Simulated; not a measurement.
# ZnS (Wurtzite-2H, P6_3mc) under uniaxial strain along c

Wanted: the shifts of the zone-centre modes of ZnS (Wurtzite-2H, P6_3mc) with strain.

Program: an electronic-structure code. Level of theory: DFT LDA, scalar-relativistic, plane waves, PAW; PAW set soft_1. Results are calculated unless marked as measured.

The database entry behind the starting cell differs from later determinations by our own check (about 0.4 % short), so it need not match the best structure at ambient conditions.

## 1. The starting structure

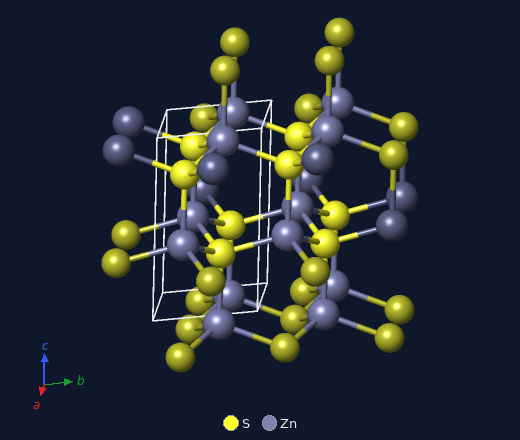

The starting structure, seen slightly off an axis (sulfur yellow, zinc blue). 2×2×1 cells are drawn. Some periodic images of atoms are drawn too.

## 2. Relaxation

Harmonic phonons are second derivatives at a point where the forces vanish, and they are wanted at zero stress, so atoms and cell are relaxed first.

input.yaml reads:

```yaml
crystal:
  lattice:
    - [3.811, 0.0, 0.0]
    - [-1.9055, 3.3004228138, 0.0]
    - [0.0, 0.0, 6.234]
  atoms:
    - { symbol: S, position: [0.33333333, 0.66666667, 0.385] }
    - { symbol: S, position: [0.66666667, 0.33333333, 0.885] }
    - { symbol: Zn, position: [0.33333333, 0.66666667, 0.0] }
    - { symbol: Zn, position: [0.66666667, 0.33333333, 0.5] }
kpoints:
  mp_grid: { grid: [9, 9, 6] }
hamiltonian:
  xc: lda
  pseudopotentials: { kind: paw, paw: { folder: soft_1 }, xc_functional: pbe }
scf:
  occupations: { method: gaussian, width: 0.02 }
output:
  forces: true
  stress: true
  eigenvalues: true
  write_density: true
  write_potential: true
  elf: true
  volumetric_format: npy
relax:
  adjacent_minimum: "off"
  f_tol: 0.005
  max_steps: 80
  cell: { stress_tol: 0.05 }
```

The run is started by

```
$ dft run input.yaml --threads 4 --pin off --max-ram 16384MiB --backend cpu --events-out ev --progress --plain --runs-dir out
```

Numbers of over 12 decimals in the logs are rounded to 6 here.

Output:

```text
Engine: dft, aarch64-unknown-linux-gnu
Pseudopotentials: kind: paw
Pseudopotential: S, paw, valence charge 6, recommended cutoff 420 eV (normal), soft_1/S.paw
Pseudopotential: Zn, paw, valence charge 12, recommended cutoff 420 eV (normal), soft_1/Zn.paw
Functional definition: SPW92
  exchange = slater_x
  correlation = pw_c
Crystal: 4 atoms, lattice volume = 78.411 Å³
Basis set: ecut = 420 eV, 1521 PW (Γ)
Bands: 22, of which v1, the nominal top of the filled ones, is band 18 counted from 1 (17 counted from 0)
Symmetry: 12 space group operations
Space group: P63mc (ITA 186), of the structure as read, at distance tolerance 4.3e-5 Å
k-points: 48 of 486 (time reversal used)
Non-local potential: S, projectors of the file, l = 0: 2, l = 1: 2, l = 2: 1
Non-local potential: Zn, projectors of the file, l = 0: 2, l = 1: 2, l = 2: 3, l = 3: 1
PAW form: soft (Blöchl's): semilocal exchange-correlation on the pseudo side does not see the compensation charge
PAW frozen core: S, regenerated for the run's functional, and the local potential with it (the file was generated under x = pbe(κ = 0.804, μ = 0.219515), c = pbe(β = 0.066725))
PAW frozen core: Zn, regenerated for the run's functional, and the local potential with it (the file was generated under x = pbe(κ = 0.804, μ = 0.219515), c = pbe(β = 0.066725))
PAW one-centre angular grid: S, 110 points (default); XC on 64 Gauss nodes
PAW one-centre angular grid: Zn, 590 points (default); XC on 64 Gauss nodes
Initial density: superposition of atomic densities (chi_scale 0.1, normalization cell, long waves kept (reshape's long-wave potential 0.00 eV rms))
Initial wavefunctions: pseudopotential atomic-orbital guess
Functional: x = slater, c = lda
SCF iter   1: F=—  HF=-8235.005271 eV  |F-HF|=—  |Δ(HF+E_count)|=         —  Δρ=3.80e-2  dr2=6.73e-1  ethr=3.10e-3  ⟨swp⟩=7.0  Hψ=6051  notcnv=0
preconditioner: auto → Resta (q_TF=auto, 2.396 Å⁻¹)  ε∞=6.3  [insulator: Δε(μ)=2.204 eV  Ē_g=10.967 eV  σ=0.020 eV  W_gap=1.00  n_scr=22 (ndim 8)  ℏωp=25.2 eV  f_vac=0.007  D(μ)=0.00/eV (n_scr^D=0)  ε∞_Penn≈6.3]
SCF iter   2: F=—  HF=-8234.844527 eV  |F-HF|=—  |Δ(HF+E_count)|=   1.61e-1  Δρ=1.50e-2  dr2=1.39e-1  ethr=1.87e-3  ⟨swp⟩=2.0  Hψ=2383  notcnv=0
SCF iter   3: F=—  HF=-8234.811117 eV  |F-HF|=—  |Δ(HF+E_count)|=   3.34e-2  Δρ=9.54e-3  dr2=4.93e-2  ethr=3.86e-4  ⟨swp⟩=2.1  Hψ=2022  notcnv=0
SCF iter   4: F=—  HF=-8234.798179 eV  |F-HF|=—  |Δ(HF+E_count)|=   1.29e-2  Δρ=2.92e-3  dr2=4.28e-3  ethr=1.37e-4  ⟨swp⟩=2.0  Hψ=2402  notcnv=0
SCF iter   5: F=—  HF=-8234.798378 eV  |F-HF|=—  |Δ(HF+E_count)|=   2.00e-4  Δρ=4.28e-4  dr2=1.86e-4  ethr=1.19e-5  ⟨swp⟩=2.8  Hψ=1926  notcnv=0
SCF iter   6: F=—  HF=-8234.798442 eV  |F-HF|=—  |Δ(HF+E_count)|=   6.42e-5  Δρ=2.39e-4  dr2=4.44e-5  ethr=5.16e-7  ⟨swp⟩=2.5  Hψ=1865  notcnv=0
SCF iter   7: F=—  HF=-8234.798457 eV  |F-HF|=—  |Δ(HF+E_count)|=   1.43e-5  Δρ=5.79e-5  dr2=1.15e-6  ethr=1.23e-7  ⟨swp⟩=2.4  Hψ=1935  notcnv=0
SCF iter   8: F=—  HF=-8234.798458 eV  |F-HF|=—  |Δ(HF+E_count)|=   1.54e-6  Δρ=1.78e-5  dr2=1.43e-7  ethr=3.21e-9  ⟨swp⟩=2.0  Hψ=1656  notcnv=0
SCF iter   9: F=-8234.798458 eV  HF=-8234.798458 eV  |F-HF|=7.39e-10  |Δ(HF+E_count)|=   1.57e-8  Δρ=1.99e-6  dr2=2.61e-9  ethr=2.78e-10  ⟨swp⟩=10.3  Hψ=8369  notcnv=0
SCF 1 converged in 9 iterations: F = -8234.798458 eV  dr2 = 2.61e-9
  greatest PAW one-centre occupation: 0.984 electrons in one spin orbital (limit 2), on the Zn atom at site 3 (counted from 0), in its partial waves of l = 2
relax step   1: F+E_penalty+E_count = -8234.79845828 eV  Δ(F+E_penalty+E_count) = +0.000e0 eV  max|allowed force component| = 2.941e-1 eV/Å  Δτ_max = 0.0000 Å  P = -3.905 GPa  Ω = 78.411 Å³  (9 SCF iters, dr2 threshold 1.00e-7 eV, accepted)
Crystal: 4 atoms, lattice volume = 75.960 Å³
Basis set: ecut = 420 eV, 1509 PW (Γ)
Initial density: handed on by an earlier stage of this run
Initial wavefunctions: those handed on with the density
iter 1 solved again at ethr=6.02e-6 eV; its pass at ethr=3.10e-3 eV (dr2=2.17e-3 eV) is discarded
SCF iter   1: F=—  HF=-8234.854988 eV  |F-HF|=—  |Δ(HF+E_count)|=         —  Δρ=1.77e-3  dr2=2.05e-3  ethr=6.02e-6  ⟨swp⟩=2.0  Hψ=7258  notcnv=0
preconditioner: auto → Resta (q_TF=auto, 2.409 Å⁻¹)  ε∞=6.7  [insulator: Δε(μ)=2.133 eV  Ē_g=10.732 eV  σ=0.020 eV  W_gap=1.00  n_scr=22 (ndim 8)  ℏωp=25.6 eV  f_vac=0.026  D(μ)=0.00/eV (n_scr^D=0)  ε∞_Penn≈6.7]
SCF iter   2: F=—  HF=-8234.854477 eV  |F-HF|=—  |Δ(HF+E_count)|=   5.11e-4  Δρ=9.20e-4  dr2=6.59e-4  ethr=5.69e-6  ⟨swp⟩=2.0  Hψ=1839  notcnv=0
SCF iter   3: F=—  HF=-8234.854358 eV  |F-HF|=—  |Δ(HF+E_count)|=   1.18e-4  Δρ=6.35e-4  dr2=1.59e-4  ethr=1.83e-6  ⟨swp⟩=2.0  Hψ=1804  notcnv=0
SCF iter   4: F=—  HF=-8234.854286 eV  |F-HF|=—  |Δ(HF+E_count)|=   7.20e-5  Δρ=1.36e-4  dr2=2.08e-5  ethr=4.43e-7  ⟨swp⟩=2.0  Hψ=1797  notcnv=0
SCF iter   5: F=—  HF=-8234.854286 eV  |F-HF|=—  |Δ(HF+E_count)|=   5.03e-7  Δρ=4.79e-5  dr2=1.33e-6  ethr=5.78e-8  ⟨swp⟩=2.9  Hψ=2057  notcnv=0
SCF iter   6: F=-8234.854286 eV  HF=-8234.854286 eV  |F-HF|=1.47e-8  |Δ(HF+E_count)|=   5.84e-7  Δρ=8.11e-6  dr2=4.88e-8  ethr=1.11e-9  ⟨swp⟩=11.4  Hψ=9632  notcnv=0
SCF 2 converged in 6 iterations: F = -8234.854286 eV  dr2 = 4.88e-8
relax step   2: F+E_penalty+E_count = -8234.85428615 eV  Δ(F+E_penalty+E_count) = -5.583e-2 eV  max|allowed force component| = 2.289e-1 eV/Å  Δτ_max = 0.0119 Å  P = -1.669 GPa  Ω = 75.960 Å³  energy of the carried Pulay correction = +8.772e-4 eV  (6 SCF iters, dr2 threshold 4.00e-7 eV, accepted)
Crystal: 4 atoms, lattice volume = 73.921 Å³
Basis set: ecut = 420 eV, 1449 PW (Γ)
iter 1 solved again at ethr=7.66e-6 eV; its pass at ethr=3.10e-3 eV (dr2=2.76e-3 eV) is discarded
SCF iter   1: F=—  HF=-8234.874210 eV  |F-HF|=—  |Δ(HF+E_count)|=         —  Δρ=2.33e-3  dr2=2.73e-3  ethr=7.66e-6  ⟨swp⟩=2.0  Hψ=7289  notcnv=0
preconditioner: auto → Resta (q_TF=auto, 2.420 Å⁻¹)  ε∞=6.7  [insulator: Δε(μ)=2.229 eV  Ē_g=10.862 eV  σ=0.020 eV  W_gap=1.00  n_scr=22 (ndim 8)  ℏωp=25.9 eV  f_vac=0.022  D(μ)=0.00/eV (n_scr^D=0)  ε∞_Penn≈6.7]
SCF iter   2: F=—  HF=-8234.873483 eV  |F-HF|=—  |Δ(HF+E_count)|=   7.27e-4  Δρ=1.24e-3  dr2=8.41e-4  ethr=7.58e-6  ⟨swp⟩=2.0  Hψ=1829  notcnv=0
SCF iter   3: F=—  HF=-8234.873313 eV  |F-HF|=—  |Δ(HF+E_count)|=   1.70e-4  Δρ=7.42e-4  dr2=1.93e-4  ethr=2.34e-6  ⟨swp⟩=2.0  Hψ=1853  notcnv=0
SCF iter   4: F=—  HF=-8234.873211 eV  |F-HF|=—  |Δ(HF+E_count)|=   1.02e-4  Δρ=1.40e-4  dr2=2.04e-5  ethr=5.35e-7  ⟨swp⟩=2.0  Hψ=1811  notcnv=0
SCF iter   5: F=—  HF=-8234.873210 eV  |F-HF|=—  |Δ(HF+E_count)|=   1.10e-6  Δρ=4.47e-5  dr2=1.35e-6  ethr=5.68e-8  ⟨swp⟩=2.8  Hψ=2085  notcnv=0
SCF iter   6: F=-8234.873210 eV  HF=-8234.873210 eV  |F-HF|=1.24e-8  |Δ(HF+E_count)|=   3.80e-7  Δρ=8.53e-6  dr2=5.08e-8  ethr=1.11e-9  ⟨swp⟩=11.4  Hψ=9689  notcnv=0
SCF 3 converged in 6 iterations: F = -8234.873210 eV  dr2 = 5.08e-8
  greatest PAW one-centre occupation: 0.983 electrons in one spin orbital (limit 2), on the Zn atom at site 3 (counted from 0), in its partial waves of l = 2
relax step   3: F+E_penalty+E_count = -8234.87321027 eV  Δ(F+E_penalty+E_count) = -1.892e-2 eV  max|allowed force component| = 7.858e-3 eV/Å  Δτ_max = 0.0208 Å  P = +0.499 GPa  Ω = 73.921 Å³  energy of the carried Pulay correction = +1.628e-3 eV  (6 SCF iters, dr2 threshold 4.00e-7 eV, accepted)
[...]
relax step   4: F+E_penalty+E_count = -8234.87383022 eV  Δ(F+E_penalty+E_count) = -6.199e-4 eV  max|allowed force component| = 2.517e-3 eV/Å  Δτ_max = 0.0028 Å  P = -0.020 GPa  Ω = 74.353 Å³  energy of the carried Pulay correction = +1.467e-3 eV  (5 SCF iters, dr2 threshold 4.00e-7 eV, accepted)
[...]
relax step   5: F+E_penalty+E_count = -8234.87384756 eV  Δ(F+E_penalty+E_count) = -1.733e-5 eV  max|allowed force component| = 1.928e-4 eV/Å  Δτ_max = 0.0006 Å  P = -0.001 GPa  Ω = 74.339 Å³  energy of the carried Pulay correction = +1.473e-3 eV  (4 SCF iters, dr2 threshold 1.03e-8 eV, accepted)
Initial wavefunctions: pseudopotential atomic-orbital guess (no wavefunctions were taken with the density)
iter 1 solved again at ethr=1.09e-7 eV; its pass at ethr=3.10e-3 eV (dr2=3.94e-5 eV) is discarded
SCF iter   1: F=—  HF=-8234.872375 eV  |F-HF|=—  |Δ(HF+E_count)|=         —  Δρ=1.04e-4  dr2=2.09e-6  ethr=1.09e-7  ⟨swp⟩=4.2  Hψ=9752  notcnv=0
preconditioner: auto → Resta (q_TF=auto, 2.418 Å⁻¹)  ε∞=6.7  [insulator: Δε(μ)=2.186 eV  Ē_g=10.836 eV  σ=0.020 eV  W_gap=1.00  n_scr=22 (ndim 8)  ℏωp=25.8 eV  f_vac=0.025  D(μ)=0.00/eV (n_scr^D=0)  ε∞_Penn≈6.7]
SCF iter   2: F=—  HF=-8234.872373 eV  |F-HF|=—  |Δ(HF+E_count)|=   1.74e-6  Δρ=1.39e-4  dr2=6.36e-6  ethr=5.81e-9  ⟨swp⟩=2.0  Hψ=1826  notcnv=0
SCF iter   3: F=—  HF=-8234.872373 eV  |F-HF|=—  |Δ(HF+E_count)|=   4.84e-7  Δρ=1.62e-5  dr2=4.76e-8  ethr=5.81e-9  ⟨swp⟩=2.0  Hψ=1824  notcnv=0
SCF iter   4: F=—  HF=-8234.872372 eV  |F-HF|=—  |Δ(HF+E_count)|=   5.23e-7  Δρ=8.16e-6  dr2=1.30e-8  ethr=1.32e-10  ⟨swp⟩=2.9  Hψ=2124  notcnv=0
SCF iter   5: F=—  HF=-8234.872372 eV  |F-HF|=—  |Δ(HF+E_count)|=   4.04e-8  Δρ=7.89e-7  dr2=1.41e-10  ethr=3.62e-11  ⟨swp⟩=2.2  Hψ=2034  notcnv=0
SCF iter   6: F=-8234.872372 eV  HF=-8234.872372 eV  |F-HF|=3.64e-12  |Δ(HF+E_count)|=  1.89e-10  Δρ=1.23e-7  dr2=1.27e-11  ethr=1.00e-12  ⟨swp⟩=7.1  Hψ=6204  notcnv=0
SCF 6 converged in 6 iterations: F = -8234.872372 eV  dr2 = 1.27e-11
relax step   6: F+E_penalty+E_count = -8234.87237208 eV  Δ(F+E_penalty+E_count) = +1.475e-3 eV  max|allowed force component| = 1.768e-4 eV/Å  Δτ_max = 0.0000 Å  P = -0.002 GPa  Ω = 74.339 Å³  stress off target by 2.70e-3 GPa  SCF on the basis re-selected at this cell (its energy is not comparable with the rows above)  (6 SCF iters)
basis re-selected at this cell: Δ(F+E_penalty+E_count) = +1.475e-3 eV, ΔP = -0.002 GPa vs the last step (what re-selecting the basis moved, of the pressure what is left beyond the Pulay correction that the steps carried, after the strain that the cell walked since its last selection, with what the two solves' SCF thresholds leave and, on support functions, any second-order correction that the steps lacked; it is no measure of the basis error at this ecutwfc). The dense FFT grid was sized anew with the basis: this SCF ran on 25×25×45 points, the steps before it on 27×27×45, so part of this shift can come from that change (see relax.cell in the input reference). [rest of the remark cut]
SCF converged after 6 iterations
Free energy (F): -8234.872372 eV
Harris-Foulkes:  -8234.872372 eV  (|F-HF|=3.64e-12)
Internal energy: -8234.872372 eV  (E = F + TS)
E sigma→0 (E₀):  -8234.872372 eV
Fermi energy:    7.407244 eV
--- Per-component energies (eV) ---
  E_band       = 16.816096
  E_kinetic    = 511.731463
  E_local      = -4472.802055  (includes V_loc(G=0)·N_el)
  E_nonlocal   = 1714.966483
  E_hartree    = 1699.563045
  E_xc         = -333.683985
  E_vxc        = -271.446822  (∫ρ·V_xc dr)
  E_paw        = -4803.901963  (= ΣΔE_a)
  E_vpaw       = -864.758584  (= ΣTr[D̂ρ^β])
  E_aug_tail   = -0.000505  (compensation charges beyond the density's cutoff)
  E_ewald      = -2554.165537
  E_core_change = 3.420682  (= ΣΔE_core)
  E_smearing   = -0.000000  (= −TS)
  E_closure    = -0.000000  (closes the sum)
  Σ components = -8234.872372   (vs F -8234.872372, Δ=0.00e0)
--- Forces (eV/Å), atoms counted from 1 ---
  atom   1  S     -0.00000000     0.00000000     0.00017686
  atom   2  S     -0.00000000    -0.00000000     0.00017686
  atom   3  Zn     0.00000000     0.00000000    -0.00017665
  atom   4  Zn     0.00000000    -0.00000000    -0.00017665
  max |Σ_I F_I| component: 4.12e-7 eV/Å
--- Stress (GPa, compression-positive) ---
       -0.002701       0.000000      -0.000000
        0.000000      -0.002701       0.000000
       -0.000000       0.000000      -0.001978
  P = ⅓ Tr σ = -0.0025 GPa (-0.025 kbar)
--- Band table (eV; the first three rows and the last of 48) ---
  k-point 0: bands = [... 14 lower, 5.3241, 6.2108, 6.3142, 6.3142, 8.5001, 9.3041, 12.4038, 12.4038]
  k-point 1: bands = [... 14 lower, 5.3845, 5.5858, 6.2409, 6.2409, 9.0348, 9.3752, 12.4458, 12.4458]
  k-point 2: bands = [... 14 lower, 5.5533, 5.5533, 6.0464, 6.0464, 9.5737, 9.7264, 12.3811, 12.5964]
  k-point 47: bands = [... 14 lower, 2.9298, 2.9298, 4.8034, 4.8034, 10.6710, 10.6710, 12.3980, 12.3980]
--- Relaxed structure (5 steps of the walk, 5 accepted, 1 SCFs on fresh bases) ---
  F+E_penalty+E_count = -8234.87237208 eV   max|allowed force component| = 1.768e-4 eV/Å   (the final SCF, on the basis selected at the relaxed cell)
  cell:  # Å, volume = 74.3388 Å³
    - [3.738158, 0.0, 0]
    - [-1.869079, 3.237340, 0]
    - [0, 0.0, 6.142845]
  atoms:
    - { symbol: S, position: [0.333333, 0.666667, 0.379407] }
    - { symbol: S, position: [0.666667, 0.333333, 0.879407] }
    - { symbol: Zn, position: [0.333333, 0.666667, 0.00559273] }
    - { symbol: Zn, position: [0.666667, 0.333333, 0.505593] }
```

The job ended after 15 s (4 threads of Arm Neoverse V2, shared host; peak memory 0.44 GiB; 58 s of CPU time).

Step by step:

| step | energy less that of the first step (eV) | largest force component (eV/Å) | pressure (GPa) | volume (Å³) |
| --- | --- | --- | --- | --- |
| 1 | 0.0000 | 0.2941 | -3.91 | 78.41 |
| 2 | -0.0558 | 0.2289 | -1.67 | 75.96 |
| 3 | -0.0748 | 0.0079 | 0.50 | 73.92 |
| 4 | -0.0754 | 0.0025 | -0.02 | 74.35 |
| 5 | -0.0754 | 0.0002 | 0.00 | 74.34 |
| 6* | -0.0739 | 0.0002 | 0.00 | 74.34 |

Relaxation steps marked * repeat the geometry before them on a plane-wave basis chosen anew for their cell, so energy and pressure can jump there.

The run keeps the 12 symmetry operations that it works with, so distortions that break them were not tested.

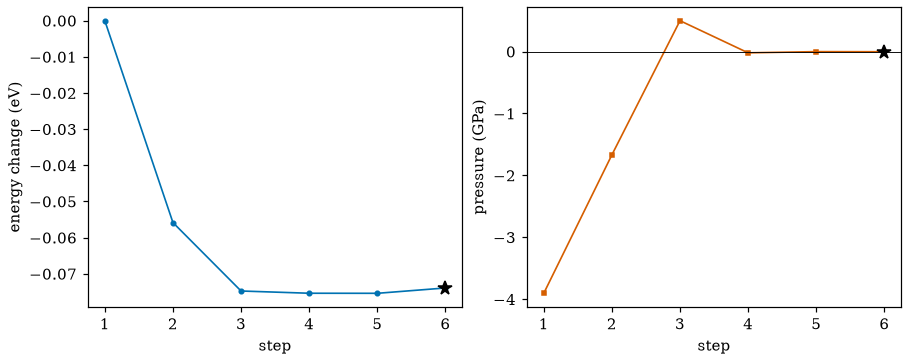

Energy and pressure along the relaxation. Stars mark steps on a basis chosen anew.

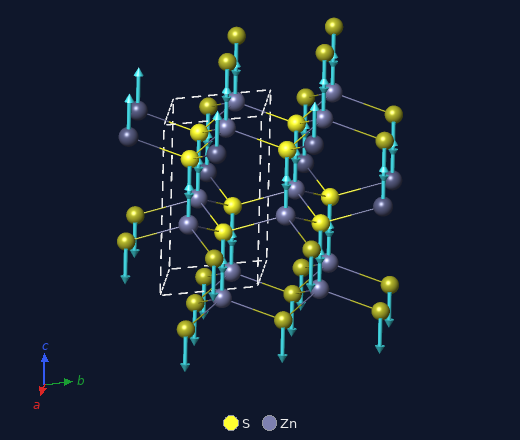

Displacements in the relaxation, exaggerated, measured against the changing cell; the longest in the cell stands for 0.03 Å. 2×2×1 cells are drawn. Some periodic images of atoms are drawn too.

| conventional cell, symmetrised | before | after | change |
| --- | --- | --- | --- |
| a (Å) | 3.811 | 3.738 | -1.9 % |
| b (Å) | 3.811 | 3.738 | -1.9 % |
| c (Å) | 6.234 | 6.143 | -1.5 % |
| volume (Å³/atom) | 19.60 | 18.58 | -5.2 % |

The atoms that moved most (Å, as changes of fractional coordinates times the final cell):

| atom | dx | dy | dz | length |
| --- | --- | --- | --- | --- |
| S2 | 0.000 | 0.000 | -0.034 | 0.034 |
| Zn4 | 0.000 | 0.000 | 0.034 | 0.034 |
| S1 | 0.000 | 0.000 | -0.034 | 0.034 |
| Zn3 | 0.000 | 0.000 | 0.034 | 0.034 |

The relaxed structure:

```xyz
4
Lattice="3.7382 0.0000 0.0000 -1.8691 3.2373 0.0000 0.0000 0.0000 6.1428" Properties=species:S:1:pos:R:3 pbc="T T T"
S     0.0000    2.1582    2.3306
S     1.8691    1.0791    5.4021
Zn    0.0000    2.1582    0.0344
Zn    1.8691    1.0791    3.1058
```

Numbers from this step:

```
pressure          : -0.002460 GPa
gap on the k-mesh : 2.186 eV
volume per atom   : 18.58 Å³
```

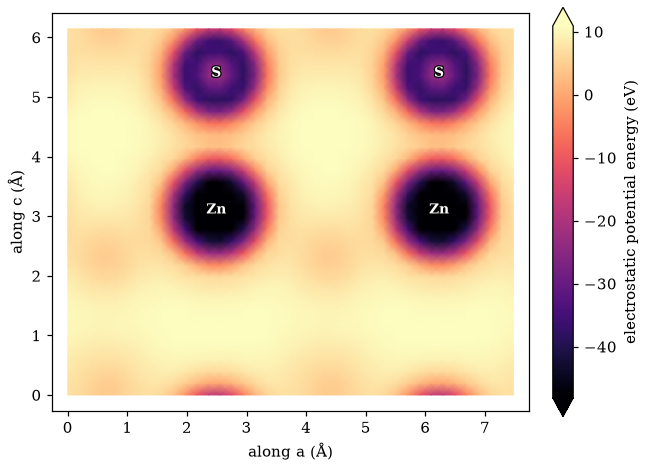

Electrostatic potential energy in the ac plane at fractional y = 0.333, with atoms of S and Zn within 0.2 Å of it. With pseudopotentials it is smooth inside the atoms' cores, unlike the true potential.

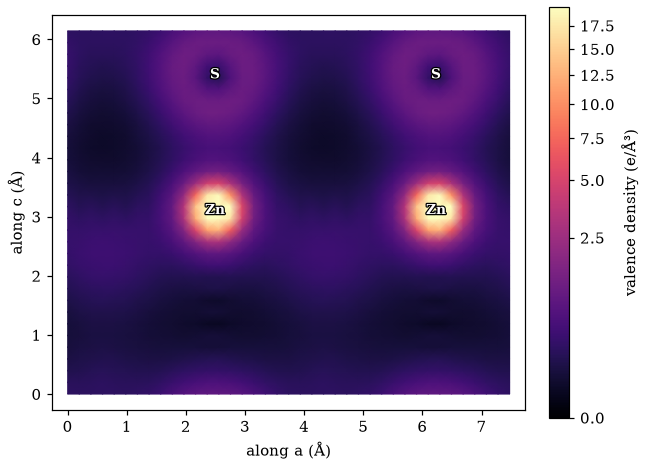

Valence density in the ac plane at fractional y = 0.333, with atoms of S and Zn within 0.2 Å of it. It is the smooth field of the valence electrons, not physical close to the nuclei. The colour scale is stretched toward low values.

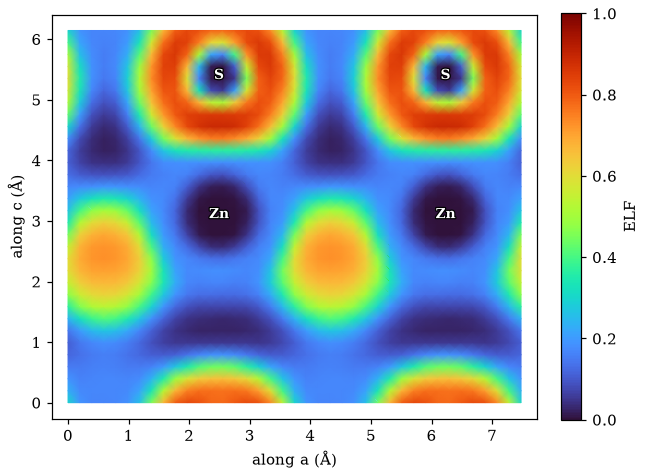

ELF in the ac plane at fractional y = 0.333, with atoms of S and Zn within 0.2 Å of it. It is the smooth field of the valence electrons, not physical close to the nuclei.

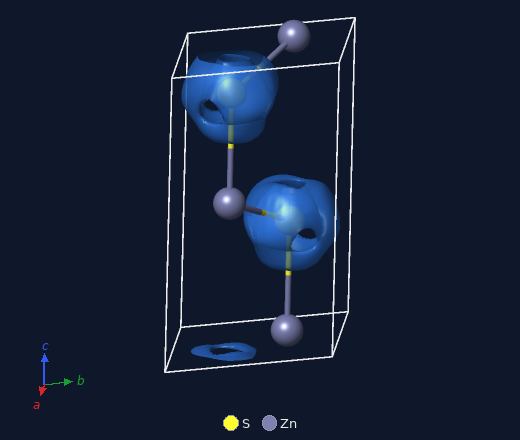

Surface of ELF = 0.81.

In this step the volume went from 19.60 to 18.58 Å³/atom.

[end of part 1 of 3]

[Logs are printed without paths, hosts, clocks, repeated set-up lines and the standing remarks that a program may print on its own settings, such as how far it seeks lower states.]

[Hosts, paths, dates, database ids (printed as entryN), source tags and the programs' standing remarks are cut or masked in the printed files.]
